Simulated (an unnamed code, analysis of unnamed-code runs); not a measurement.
**A hop of O in LaOF (R-3m), charge +2**

Aim: the barrier of one jump in LaOF (R-3m) at charge +2: V_O hop (4.0 Å). The model is a cell of 36 host atoms with 1 O taken out; O is the atom that moves.

Main program and level: unnamed code; plane-wave PAW DFT, PBEsol; nudged elastic band between two relaxed defect structures at fixed charge in a uniform background.

### Step 1. Starting point

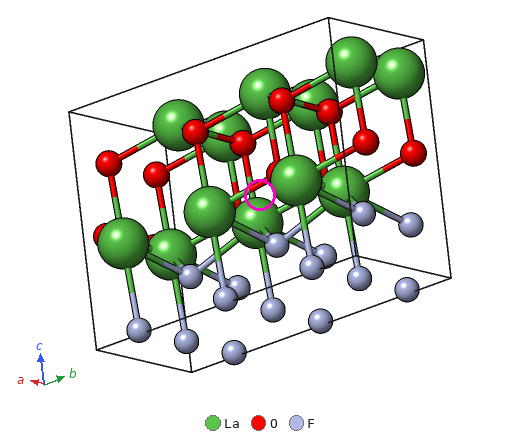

The cell as given, slightly off an axis (lanthanum green, oxygen red, fluorine light blue). A ring marks the middle of the ideal hop wherever no atom is near it. Bonds to atoms that aren't drawn are left out. Some periodic images of atoms are drawn too.

The cell holds 35 atoms: 12 La, 11 O and 12 F. Cell: a = 8.026 Å, b = 12.040 Å, c = 7.079 Å, α = 73.5°, β = 73.5°, γ = 60.0°. It derives from LaOF (space group R-3m). Nearest the centre at fractional (0.439, 0.626, 0.869): La8 at 1.32 Å, O15 at 2.01 Å, F34 at 2.07 Å, O10 at 2.10 Å, La25 at 3.12 Å, La13 at 3.12 Å, La26 at 3.13 Å, La14 at 3.13 Å. The cell carries charge +2.

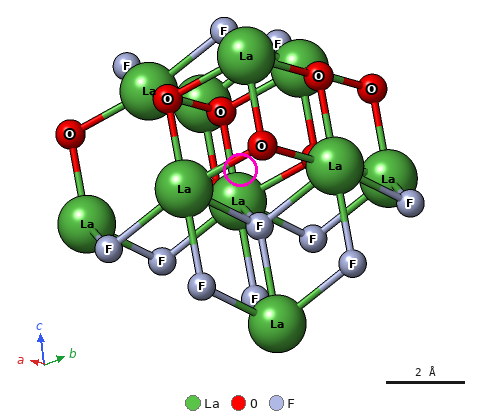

The atoms within 5 Å of the centre. A ring marks the middle of the ideal hop wherever no atom is near it.

The cell's shortest repeat is 7.1 Å.

### Step 2. Relaxation of the start point, charge +2

The ends come first: from an unrelaxed start the top is counted from too high an energy, and the barrier comes out too low. Small random displacements break the symmetry of the ideal sites, so that the defect can distort if it gains by it. The charge of +2 is set by the electron count, and a uniform background keeps the cell neutral.

qp2.start/input.yaml

```yaml
crystal:
  lattice:
    - [-4.01323028, 6.95111875, 0.0]
    - [-12.03969085, 0.0, 0.0]
    - [-2.00661514, 1.15851979, 6.68937332]
  atoms:
    - { symbol: La, position: [0.12912111, 0.08608074, 0.22527337] }
    - { symbol: La, position: [0.37087889, 0.2472526, 0.77472663] }
    - { symbol: O, position: [0.1884472, 0.12563147, 0.86931681] }
    - { symbol: O, position: [0.3115528, 0.20770187, 0.13068319] }
    - { symbol: F, position: [0.06449263, 0.04299509, 0.6130442] }
    - { symbol: F, position: [0.43550737, 0.29033824, 0.3869558] }
    - { symbol: La, position: [0.12912111, 0.41941407, 0.22527337] }
    - { symbol: La, position: [0.37087889, 0.58058593, 0.77472663] }
    - { symbol: O, position: [0.1884472, 0.4589648, 0.86931681] }
    - { symbol: O, position: [0.3115528, 0.5410352, 0.13068319] }
    - { symbol: F, position: [0.06449263, 0.37632842, 0.6130442] }
    - { symbol: F, position: [0.43550737, 0.62367158, 0.3869558] }
    - { symbol: La, position: [0.12912111, 0.7527474, 0.22527337] }
    - { symbol: La, position: [0.37087889, 0.91391926, 0.77472663] }
    - { symbol: O, position: [0.1884472, 0.79229813, 0.86931681] }
    - { symbol: O, position: [0.3115528, 0.87436853, 0.13068319] }
    - { symbol: F, position: [0.06449263, 0.70966176, 0.6130442] }
    - { symbol: F, position: [0.43550737, 0.95700491, 0.3869558] }
    - { symbol: La, position: [0.62912111, 0.08608074, 0.22527337] }
    - { symbol: La, position: [0.87087889, 0.2472526, 0.77472663] }
    - { symbol: O, position: [0.6884472, 0.12563147, 0.86931681] }
    - { symbol: O, position: [0.8115528, 0.20770187, 0.13068319] }
    - { symbol: F, position: [0.56449263, 0.04299509, 0.6130442] }
    - { symbol: F, position: [0.93550737, 0.29033824, 0.3869558] }
    - { symbol: La, position: [0.62912111, 0.41941407, 0.22527337] }
    - { symbol: La, position: [0.87087889, 0.58058593, 0.77472663] }
    - { symbol: O, position: [0.8115528, 0.5410352, 0.13068319] }
    - { symbol: F, position: [0.56449263, 0.37632842, 0.6130442] }
    - { symbol: F, position: [0.93550737, 0.62367158, 0.3869558] }
    - { symbol: La, position: [0.62912111, 0.7527474, 0.22527337] }
    - { symbol: La, position: [0.87087889, 0.91391926, 0.77472663] }
    - { symbol: O, position: [0.6884472, 0.79229813, 0.86931681] }
    - { symbol: O, position: [0.8115528, 0.87436853, 0.13068319] }
    - { symbol: F, position: [0.56449263, 0.70966176, 0.6130442] }
    - { symbol: F, position: [0.93550737, 0.95700491, 0.3869558] }
total_charge: 2
basis:
  ecutwfc: 420
  xc_grid: 2
hamiltonian:
  xc: pbesol
kpoints:
  mp_grid: { grid: [1, 1, 1] }
scf:
  occupations: { method: fixed }
  max_iter: 100
output:
  forces: true
relax:
  f_tol: 0.02
  max_steps: 70
  random_displacement: { amplitude: 0.03, seed: 8199 }
```

On the command line:

```sh
dft run input.yaml --threads 4 --pin off --max-ram 7536MiB --backend cpu --events-out ev --progress --plain --runs-dir out
```

Numbers of over 12 decimals in the logs are rounded to 6 here.

The log of the run:

```text
[... repeated set-up lines and file paths are left out, and long positions are rounded to six places ...]
The last accepted step is kept in <dir> (removed where the run ends without a failure and the disk answers)
Engine: dft, x86_64-unknown-linux-gnu
Pseudopotentials: kind: paw
Pseudopotential: La, paw, valence charge 11, recommended cutoff 420 eV (normal), La.paw
Pseudopotential: O, paw, valence charge 6, recommended cutoff 420 eV (normal), O.paw
Pseudopotential: F, paw, valence charge 7, recommended cutoff 420 eV (normal), F.paw
Functional definition: PBEsol
  exchange = pbesol_x
  correlation = pbesol_c
Crystal: 35 atoms, lattice volume = 559.829 Å³
Basis set: ecut = 420 eV, 10937 PW (Γ), exchange–correlation on 108×162×96 points (8 copies of the dense FFT grid, shifted against one another)
Bands: 175, of which v1, the nominal top of the filled ones, is band 140 counted from 1 (139 counted from 0)
Symmetry: 1 space group operations
k-points: 1
Non-local potential: La, projectors of the file, l = 0: 3, l = 1: 2, l = 2: 2, l = 3: 3
Non-local potential: O, projectors of the file, l = 0: 2, l = 1: 2, l = 2: 1
Non-local potential: F, projectors of the file, l = 0: 2, l = 1: 2, l = 2: 1
PAW form: soft (Blöchl's): semilocal exchange-correlation on the pseudo side does not see the compensation charge
PAW frozen core: La, regenerated for the run's functional, and the local potential with it (the file was generated under x = pbe(κ = 0.804, μ = 0.219515), c = pbe(β = 0.066725))
PAW frozen core: O, regenerated for the run's functional, and the local potential with it (the file was generated under x = pbe(κ = 0.804, μ = 0.219515), c = pbe(β = 0.066725))
PAW frozen core: F, regenerated for the run's functional, and the local potential with it (the file was generated under x = pbe(κ = 0.804, μ = 0.219515), c = pbe(β = 0.066725))
PAW one-centre angular grid: La, 590 points (default); XC on 64 Gauss nodes
PAW one-centre angular grid: O, 110 points (default); XC on 64 Gauss nodes
PAW one-centre angular grid: F, 110 points (default); XC on 64 Gauss nodes
Initial density: superposition of atomic densities (neutral atoms scaled as one to the charged cell's electrons: chi_scale 0, normalization atom), corrected by the library's trained network
Initial wavefunctions: pseudopotential atomic-orbital guess
Functional: x = pbesol(κ = 0.804, μ = 0.123457), c = pbesol(β = 0.046)
SCF iter   1: F=—  HF=-89802.905014 eV  |F-HF|=—  |Δ(HF+E_count)|=         —  Δρ=1.31e-2  dr2=4.39e0  ethr=1.77e-3  ⟨swp⟩=5.0  Hψ=622  notcnv=0  defer=33
preconditioner: auto → Resta (q_TF=auto, 2.431 Å⁻¹)  ε∞=4.6  [insulator: Δε(μ)=2.937 eV  Ē_g=13.276 eV  n_scr=134 (ndim 8)  ℏωp=25.1 eV  f_vac=0.064  ε∞_Penn≈4.6]
SCF iter   2: F=—  HF=-89801.959323 eV  |F-HF|=—  |Δ(HF+E_count)|=   9.46e-1  Δρ=7.80e-3  dr2=1.53e0  ethr=1.57e-3  ⟨swp⟩=5.0  Hψ=300  notcnv=0  defer=32
SCF iter   3: F=—  HF=-89801.588153 eV  |F-HF|=—  |Δ(HF+E_count)|=   3.71e-1  Δρ=9.45e-3  dr2=4.31e-1  ethr=5.48e-4  ⟨swp⟩=4.0  Hψ=260  notcnv=0  defer=32
SCF iter   4: F=—  HF=-89801.501144 eV  |F-HF|=—  |Δ(HF+E_count)|=   8.70e-2  Δρ=1.94e-3  dr2=2.88e-2  ethr=1.54e-4  ⟨swp⟩=3.0  Hψ=319  notcnv=0  defer=33
SCF iter   5: F=—  HF=-89801.509782 eV  |F-HF|=—  |Δ(HF+E_count)|=   8.64e-3  Δρ=1.97e-3  dr2=2.18e-2  ethr=1.03e-5  ⟨swp⟩=3.0  Hψ=285  notcnv=0  defer=33
SCF iter   6: F=—  HF=-89801.507451 eV  |F-HF|=—  |Δ(HF+E_count)|=   2.33e-3  Δρ=3.72e-4  dr2=1.18e-3  ethr=7.79e-6  ⟨swp⟩=3.0  Hψ=264  notcnv=0  defer=33
SCF iter   7: F=—  HF=-89801.509301 eV  |F-HF|=—  |Δ(HF+E_count)|=   1.85e-3  Δρ=1.22e-4  dr2=2.47e-4  ethr=4.22e-7  ⟨swp⟩=3.0  Hψ=319  notcnv=0  defer=33
SCF iter   8: F=—  HF=-89801.509277 eV  |F-HF|=—  |Δ(HF+E_count)|=   2.43e-5  Δρ=8.31e-5  dr2=3.53e-5  ethr=8.81e-8  ⟨swp⟩=2.0  Hψ=250  notcnv=0  defer=33
SCF iter   9: F=-89801.509274 eV  HF=-89801.509273 eV  |F-HF|=6.37e-7  |Δ(HF+E_count)|=   3.20e-6  Δρ=2.27e-5  dr2=3.08e-6  ethr=3.57e-9  ⟨swp⟩=5.0  Hψ=604  notcnv=0
SCF 1 converged in 9 iterations: F = -89801.509274 eV  dr2 = 3.08e-6
  greatest PAW one-centre occupation: 0.973 electrons in one spin orbital (limit 2), on the La atom at site 30 (counted from 0), in its partial waves of l = 0
relax step   1: F+E_penalty+E_count = -89801.50927412 eV  Δ(F+E_penalty+E_count) = +0.000e0 eV  max|allowed force component| = 3.100e0 eV/Å  Δτ_max = 0.0000 Å  (9 SCF iters, dr2 threshold 1.00e-5 eV, accepted)
[... the SCF cycles and remarks between the steps are left out from here to the last step ...]
relax step   2: F+E_penalty+E_count = -89803.44066995 eV  Δ(F+E_penalty+E_count) = -1.931e0 eV  max|allowed force component| = 9.480e-1 eV/Å  Δτ_max = 0.1949 Å  (8 SCF iters, dr2 threshold 1.00e-4 eV, accepted)
relax step   3: F+E_penalty+E_count = -89803.89212471 eV  Δ(F+E_penalty+E_count) = -4.515e-1 eV  max|allowed force component| = 3.437e-1 eV/Å  Δτ_max = 0.2000 Å  (6 SCF iters, dr2 threshold 5.62e-5 eV, accepted)
relax step   4: F+E_penalty+E_count = -89803.75055362 eV  Δ(F+E_penalty+E_count) = +1.416e-1 eV  max|allowed force component| = 7.335e-1 eV/Å  Δτ_max = 0.2000 Å  (8 SCF iters, dr2 threshold 1.11e-5 eV, rejected (line search))
relax step   5: F+E_penalty+E_count = -89803.95300054 eV  Δ(F+E_penalty+E_count) = -6.088e-2 eV  max|allowed force component| = 1.164e-1 eV/Å  Δτ_max = 0.0611 Å  (10 SCF iters, accepted)
relax step   6: F+E_penalty+E_count = -89803.92553281 eV  Δ(F+E_penalty+E_count) = +2.747e-2 eV  max|allowed force component| = 2.022e-1 eV/Å  Δτ_max = 0.0776 Å  (7 SCF iters, dr2 threshold 1.55e-6 eV, rejected (line search))
relax step   7: F+E_penalty+E_count = -89803.95914588 eV  Δ(F+E_penalty+E_count) = -6.145e-3 eV  max|allowed force component| = 6.601e-2 eV/Å  Δτ_max = 0.0188 Å  (9 SCF iters, accepted)
relax step   8: F+E_penalty+E_count = -89803.96008046 eV  Δ(F+E_penalty+E_count) = -9.346e-4 eV  max|allowed force component| = 5.228e-2 eV/Å  Δτ_max = 0.0109 Å  (6 SCF iters, dr2 threshold 5.00e-7 eV, accepted)
relax step   9: F+E_penalty+E_count = -89803.95735730 eV  Δ(F+E_penalty+E_count) = +2.723e-3 eV  max|allowed force component| = 8.924e-2 eV/Å  Δτ_max = 0.0362 Å  (6 SCF iters, dr2 threshold 8.79e-7 eV, rejected (line search))
relax step  10: F+E_penalty+E_count = -89803.95657857 eV  Δ(F+E_penalty+E_count) = +3.502e-3 eV  max|allowed force component| = 1.214e-1 eV/Å  Δτ_max = 0.0181 Å  (7 SCF iters, rejected (line search))
SCF iter   1: F=—  HF=-89803.962035 eV  |F-HF|=—  |Δ(HF+E_count)|=         —  Δρ=9.94e-4  dr2=5.09e-3  ethr=1.53e-5  ⟨swp⟩=4.0  Hψ=326  notcnv=0  defer=33
SCF iter   2: F=—  HF=-89803.960634 eV  |F-HF|=—  |Δ(HF+E_count)|=   1.40e-3  Δρ=4.85e-4  dr2=1.28e-3  ethr=1.82e-6  ⟨swp⟩=4.0  Hψ=313  notcnv=0  defer=33
SCF iter   3: F=—  HF=-89803.960226 eV  |F-HF|=—  |Δ(HF+E_count)|=   4.08e-4  Δρ=2.24e-4  dr2=2.45e-4  ethr=4.58e-7  ⟨swp⟩=2.0  Hψ=261  notcnv=0  defer=33
SCF iter   4: F=—  HF=-89803.960194 eV  |F-HF|=—  |Δ(HF+E_count)|=   3.16e-5  Δρ=5.75e-5  dr2=1.47e-5  ethr=8.75e-8  ⟨swp⟩=2.0  Hψ=259  notcnv=0  defer=33
SCF iter   5: F=—  HF=-89803.960902 eV  |F-HF|=—  |Δ(HF+E_count)|=   7.08e-4  Δρ=1.62e-5  dr2=1.22e-6  ethr=5.26e-9  ⟨swp⟩=2.0  Hψ=275  notcnv=0  defer=28
SCF iter   6: F=—  HF=-89803.960903 eV  |F-HF|=—  |Δ(HF+E_count)|=   2.72e-7  Δρ=9.19e-6  dr2=3.52e-7  ethr=4.34e-10  ⟨swp⟩=2.0  Hψ=275  notcnv=0  defer=28
SCF iter   7: F=-89803.960903 eV  HF=-89803.960903 eV  |F-HF|=1.16e-8  |Δ(HF+E_count)|=   4.74e-8  Δρ=2.09e-6  dr2=2.36e-8  ethr=3.57e-11  ⟨swp⟩=3.0  Hψ=597  notcnv=0
SCF 11 converged in 7 iterations: F = -89803.960903 eV  dr2 = 2.36e-8
relax step  11: F+E_penalty+E_count = -89803.96090262 eV  Δ(F+E_penalty+E_count) = -8.222e-4 eV  max|allowed force component| = 7.024e-3 eV/Å  Δτ_max = 0.0075 Å  (7 SCF iters, accepted)
SCF converged after 7 iterations
Free energy (F): -89803.960903 eV
Harris-Foulkes:  -89803.960903 eV  (|F-HF|=1.16e-8)
Internal energy: -89803.960903 eV  (E = F + TS)
E sigma→0 (E₀):  -89803.960903 eV
Fermi energy:    8.208108 eV
--- Per-component energies (eV) ---
  E_band       = -525.162753
  E_kinetic    = 6696.864765
  E_local      = -14562.960979  (includes V_loc(G=0)·N_el)
  E_nonlocal   = 2586.812747
  E_hartree    = 5368.221583
  E_xc         = -3405.062751
  E_vxc        = -4011.925095  (∫ρ·V_xc dr)
  E_paw        = -67949.043685  (= ΣΔE_a)
  E_vpaw       = -1970.445340  (= ΣTr[D̂ρ^β])
  E_aug_tail   = 0.050944  (compensation charges beyond the density's cutoff)
  E_ewald      = -18541.775119
  E_core_change = 2.931592  (= ΣΔE_core)
  E_smearing   = -0.000000  (= −TS)
  E_closure    = -0.000000  (closes the sum)
  E_deformation_potential = 37.512472  (in the stress; not in F)
  Σ components = -89803.960903   (vs F -89803.960903, Δ=0.00e0)
--- Forces (eV/Å), atoms counted from 1 ---
  atom   1  La    -0.00450680    -0.00344427    -0.00009070
  atom   2  La     0.00103580     0.00269904     0.00046144
  atom   3  O      0.00087101     0.00236808     0.00247529
  atom   4  O      0.00180346     0.00014659     0.00068118
  atom   5  F      0.00142962    -0.00013403    -0.00130143
  atom   6  F      0.00307176     0.00076826     0.00304967
  atom   7  La    -0.00478052    -0.00415442     0.00230316
  atom   8  La     0.00550905     0.00476613    -0.00536554
  atom   9  O      0.00188906    -0.00612841    -0.00017454
  atom  10  O     -0.00147679    -0.00041286     0.00248436
  atom  11  F      0.00001449    -0.00069377    -0.00000569
  atom  12  F     -0.00169263     0.00065412    -0.00034264
  atom  13  La    -0.00311369     0.00027846     0.00138541
  atom  14  La     0.00178501     0.00143000     0.00162394
  atom  15  O     -0.00030561    -0.00026659    -0.00117528
  atom  16  O     -0.00226201    -0.00190309    -0.00532706
  atom  17  F      0.00097076    -0.00193275    -0.00018171
  atom  18  F      0.00005692    -0.00149334     0.00112120
  atom  19  La    -0.00595937     0.00024968     0.00022873
  atom  20  La    -0.00702343    -0.00334254     0.00010647
  atom  21  O     -0.00017208    -0.00369686     0.00115559
  atom  22  O      0.00259711     0.00449244    -0.00095099
  atom  23  F      0.00267260    -0.00021274     0.00250416
  atom  24  F     -0.00155995    -0.00269829    -0.00418602
  atom  25  La    -0.00093811     0.00215936     0.00101095
  atom  26  La     0.00423946     0.00014035    -0.00248702
  atom  27  O     -0.00064678     0.00151868    -0.00215951
  atom  28  F      0.00231376     0.00205629    -0.00057806
  atom  29  F      0.00306995    -0.00321802     0.00154908
  atom  30  La    -0.00075292     0.00331541     0.00102626
  atom  31  La    -0.00011907    -0.00218565     0.00043499
  atom  32  O     -0.00091511     0.00057174     0.00387231
  atom  33  O      0.00147093     0.00024565    -0.00517350
  atom  34  F      0.00140406     0.00647934     0.00428290
  atom  35  F      0.00003084     0.00155585    -0.00217191
  max |Σ_I F_I| component: 8.55e-5 eV/Å
--- Relaxed structure (11 steps of the walk, 7 accepted, 0 SCFs on fresh bases) ---
  F+E_penalty+E_count = -89803.96090262 eV   max|allowed force component| = 7.024e-3 eV/Å
  atoms:
    - { symbol: La, position: [0.133463, 0.082611, 0.223945] }
    - { symbol: La, position: [0.368644, 0.247009, 0.780077] }
    - { symbol: O, position: [0.195484, 0.119927, 0.870128] }
    - { symbol: O, position: [0.309706, 0.209953, 0.131337] }
    - { symbol: F, position: [0.067288, 0.039960, 0.612104] }
    - { symbol: F, position: [0.419935, 0.298512, 0.406107] }
    - { symbol: La, position: [0.131549, 0.416585, 0.220979] }
    - { symbol: La, position: [0.346445, 0.594165, 0.768756] }
    - { symbol: O, position: [0.186537, 0.462550, 0.868108] }
    - { symbol: O, position: [0.341038, 0.534709, 0.111999] }
    - { symbol: F, position: [0.023725, 0.385026, 0.640847] }
    - { symbol: F, position: [0.430928, 0.625880, 0.391463] }
    - { symbol: La, position: [0.130522, 0.754181, 0.217220] }
    - { symbol: La, position: [0.377057, 0.911968, 0.771793] }
    - { symbol: O, position: [0.185039, 0.793684, 0.866474] }
    - { symbol: O, position: [0.313418, 0.874069, 0.126824] }
    - { symbol: F, position: [0.059955, 0.713254, 0.607380] }
    - { symbol: F, position: [0.438805, 0.952182, 0.386738] }
    - { symbol: La, position: [0.629202, 0.084681, 0.225905] }
    - { symbol: La, position: [0.890256, 0.228248, 0.769967] }
    - { symbol: O, position: [0.688378, 0.124765, 0.868204] }
    - { symbol: O, position: [0.796805, 0.229219, 0.115206] }
    - { symbol: F, position: [0.561938, 0.045047, 0.609809] }
    - { symbol: F, position: [0.941616, 0.286778, 0.392425] }
    - { symbol: La, position: [0.623388, 0.414728, 0.266591] }
    - { symbol: La, position: [0.881514, 0.590221, 0.765274] }
    - { symbol: O, position: [0.801840, 0.534890, 0.112503] }
    - { symbol: F, position: [0.578822, 0.385260, 0.638432] }
    - { symbol: F, position: [0.946443, 0.619246, 0.373657] }
    - { symbol: La, position: [0.629886, 0.750683, 0.221726] }
    - { symbol: La, position: [0.863839, 0.919123, 0.773172] }
    - { symbol: O, position: [0.693141, 0.790469, 0.869174] }
    - { symbol: O, position: [0.807884, 0.877467, 0.129683] }
    - { symbol: F, position: [0.578949, 0.687696, 0.628256] }
    - { symbol: F, position: [0.935562, 0.961638, 0.378966] }
```

Wall time 17 s (4 threads of Intel Xeon Platinum 8488C (Sapphire Rapids), shared host); peak memory 0.75 GiB; 58 s of CPU time.

(Part 1 of 4 ends here.)

[Logs are printed without paths, hosts, clocks, repeated set-up lines and the standing remarks that a program may print on its own settings, such as how far it seeks lower states.]

[Hosts, paths, dates, database ids (printed as entryN), source tags and the programs' standing remarks are cut or masked in the printed files.]
